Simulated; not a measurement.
# Geometry relaxation of C2H2

The run: geometry relaxation of C2H2. Method and program: RKS PBE0-D4/def2-TZVP.

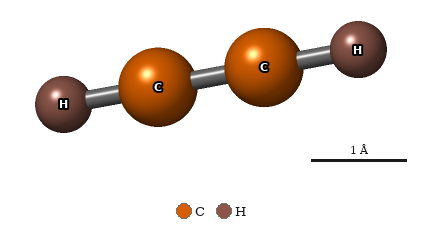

Fig. 1: The starting structure (ball-and-stick view, seen at a tilt).

The input:
```yaml
crystal:
  periodic: [false, false, false]
  atoms:
    - {symbol: C, position_ang: [-0.320035, 0.579011, 2.097634]}
    - {symbol: C, position_ang: [0.401177, -0.376133, 2.149911]}
    - {symbol: H, position_ang: [-0.959393, 1.430240, 2.052277]}
    - {symbol: H, position_ang: [1.043026, -1.224937, 2.203309]}
basis:
  gaussian: {orbitals: def2-TZVP}
hamiltonian: {xc: pbe0, dispersion: d4}
relax: {f_tol: 0.005, max_steps: 200}
```

Machine: 4 threads of Arm Neoverse V1, 23 GiB of memory available, shared host.

Command:
```bash
dft run in.yaml --threads 4 --pin off --events-out ev --progress --plain --max-ram 9574MiB
```

The program's output:
```
Functional definition: PBE0
  name "PBE0"
  cite "Adamo & Barone, J. Chem. Phys. 110, 6158 (1999) doi:10.1063/1.478522"
  cite "Perdew, Burke & Ernzerhof, Phys. Rev. Lett. 77, 3865 (1996) doi:10.1103/PhysRevLett.77.3865"
  parent pbe
  parameter a = 0.25
  parameter kappa = 0.804
  parameter beta = 0.06672455060314922
  exchange = (1 - a)*pbe_x(kappa = kappa, mu = beta*pi^2/3) + a*exact_x
  correlation = pbe_c(beta = beta)
448 factors; their error is unknown
mean field evaluation 1: about -2098.2906 eV, gradient 4.1e1 eV
mean field evaluation 2: about -2098.5165 eV, gradient 3.8e1 eV
mean field evaluation 4: about -2102.2468 eV, gradient 7.4e-2 eV
mean field evaluation 8: about -2102.2467 eV, gradient 1.9e-2 eV
mean field -2102.24674782 eV, -77.2561430285 hartree, gradient 2.0e-5 eV, S^2 0.000000; 0 other end points of the search recorded, 0 dependent functions left out
the calculation of the forces begins
reference -2102.24676902 eV, -77.2561438075 hartree; 7, 7 occupied and 67, 67 virtual orbitals, 448 factors
relax step   1: F+E_penalty+E_count = -2102.27084772 eV  Δ(F+E_penalty+E_count) = +0.000e0 eV  max|allowed force component| = 6.285e-2 eV/Å  Δτ_max = 0.0000 Å  (22 SCF iters, accepted)
these checks for a lower state are left out or cut short: starts, cluster_reference, orbital_swaps, neighbouring_geometries, increment
448 factors; their error is unknown
mean field evaluation 16: about -2102.2466 eV, gradient 3.8e-1 eV
mean field -2102.24683791 eV, -77.2561463392 hartree, gradient 1.0e-5 eV, S^2 0.000000; 0 other end points of the search recorded, 0 dependent functions left out
the calculation of the forces begins
reference -2102.24685911 eV, -77.2561471181 hartree; 7, 7 occupied and 67, 67 virtual orbitals, 448 factors
relax step   2: F+E_penalty+E_count = -2102.27093901 eV  Δ(F+E_penalty+E_count) = -9.130e-5 eV  max|allowed force component| = 1.365e-2 eV/Å  Δτ_max = 0.0012 Å  (30 SCF iters, accepted)
these checks for a lower state are left out or cut short: starts, cluster_reference, orbital_swaps, neighbouring_geometries, increment
448 factors; their error is unknown
mean field -2102.24685205 eV, -77.2561468587 hartree, gradient 1.8e-5 eV, S^2 0.000000; 0 other end points of the search recorded, 0 dependent functions left out
the calculation of the forces begins
reference -2102.24687324 eV, -77.2561476376 hartree; 7, 7 occupied and 67, 67 virtual orbitals, 448 factors
relax step   3: F+E_penalty+E_count = -2102.27095323 eV  Δ(F+E_penalty+E_count) = -1.422e-5 eV  max|allowed force component| = 1.081e-2 eV/Å  Δτ_max = 0.0006 Å  (28 SCF iters, accepted)
these checks for a lower state are left out or cut short: starts, cluster_reference, orbital_swaps, neighbouring_geometries, increment
448 factors; their error is unknown
mean field evaluation 32: about -2102.2469 eV, gradient 5.5e-3 eV
mean field -2102.24687102 eV, -77.2561475559 hartree, gradient 1.1e-5 eV, S^2 0.000000; 0 other end points of the search recorded, 0 dependent functions left out
the calculation of the forces begins
reference -2102.24689222 eV, -77.2561483348 hartree; 7, 7 occupied and 67, 67 virtual orbitals, 448 factors
relax step   4: F+E_penalty+E_count = -2102.27097211 eV  Δ(F+E_penalty+E_count) = -1.888e-5 eV  max|allowed force component| = 1.610e-4 eV/Å  Δτ_max = 0.0019 Å  (30 SCF iters, accepted)
```

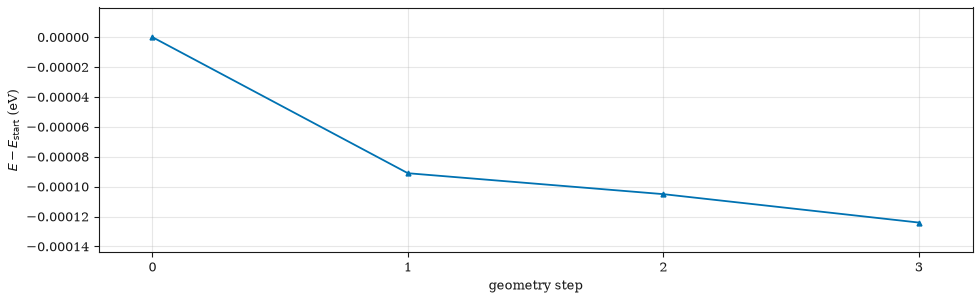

Fig. 2: Progress of the relaxation, step by step (the first geometry is step 0 here and step 1 in the log). Over 3 geometry steps the energy falls by next to nothing (0.0 eV). Largest force component: 0.063 eV/Å at the start, 0.00016 eV/Å at the end. No atom moves by more than 0.005 Å after the best rigid fit.

```
448 factors; their error is unknown
mean field -2102.24687102 eV, -77.2561475559 hartree, gradient 1.1e-5 eV, S^2 0.000000; 1 other end points of the search recorded, 0 dependent functions left out
the calculation of the forces begins
reference -2102.24689222 eV, -77.2561483348 hartree; 7, 7 occupied and 67, 67 virtual orbitals, 448 factors
Total energy: -2102.27099330 eV, -77.2570340335 hartree
Atom 0 at    -0.318854     0.579372     2.098727 Å, force     0.000089    -0.000009     0.000066 eV/Å
Atom 1 at     0.401224    -0.375298     2.152783 Å, force    -0.000023     0.000083     0.000161 eV/Å
Atom 2 at    -0.959343     1.428576     2.050680 Å, force    -0.000026    -0.000057    -0.000094 eV/Å
Atom 3 at     1.041748    -1.224469     2.200941 Å, force    -0.000040    -0.000017    -0.000133 eV/Å
Dipole moment:     0.000008     0.000007     0.000025 e Å
```

Trajectory as extended XYZ (Å, eV, eV/Å), 4 frames, from step=1 to step=4:
```
4
Properties=species:S:1:pos:R:3:forces:R:3 step=1 energy=-2102.27085
C    -0.3200    0.5790    2.0976    0.0498  -0.0559   0.0043
C     0.4012   -0.3761    2.1499   -0.0461   0.0628   0.0122
H    -0.9594    1.4302    2.0523    0.0160  -0.0286  -0.0042
H     1.0430   -1.2249    2.2033   -0.0196   0.0216  -0.0123
4
Properties=species:S:1:pos:R:3:forces:R:3 step=2 energy=-2102.27094
C    -0.3196    0.5788    2.0980   -0.0029   0.0122  -0.0006
C     0.4010   -0.3756    2.1504    0.0067  -0.0079   0.0137
H    -0.9589    1.4292    2.0519    0.0018  -0.0083  -0.0038
H     1.0422   -1.2242    2.2028   -0.0055   0.0040  -0.0092
4
Properties=species:S:1:pos:R:3:forces:R:3 step=3 energy=-2102.27095
C    -0.3194    0.5789    2.0983   -0.0002   0.0069  -0.0013
C     0.4011   -0.3755    2.1509    0.0033  -0.0042   0.0108
H    -0.9589    1.4289    2.0516   -0.0034  -0.0001  -0.0028
H     1.0420   -1.2241    2.2023    0.0003  -0.0026  -0.0067
4
Properties=species:S:1:pos:R:3:forces:R:3 step=4 energy=-2102.27097
C    -0.3189    0.5794    2.0987    0.0001   0.0000   0.0001
C     0.4012   -0.3753    2.1528    0.0000   0.0001   0.0002
H    -0.9593    1.4286    2.0507    0.0000  -0.0001  -0.0001
H     1.0417   -1.2245    2.2009    0.0000   0.0000  -0.0001
```

Key numbers:

- outcome: converged
- total energy: −2102.2710 eV
- mean-field energy: −2102.2469 eV
- dispersion energy: −0.0241 eV
- SCF solution under orbital rotations: stable
- largest force (length of the vector) at the end: under 0.001 eV/Å
- dipole moment: 0.00 D
- wall time: 1.4 s (CPU time 4.4 s)
- peak memory: 0.5 GiB
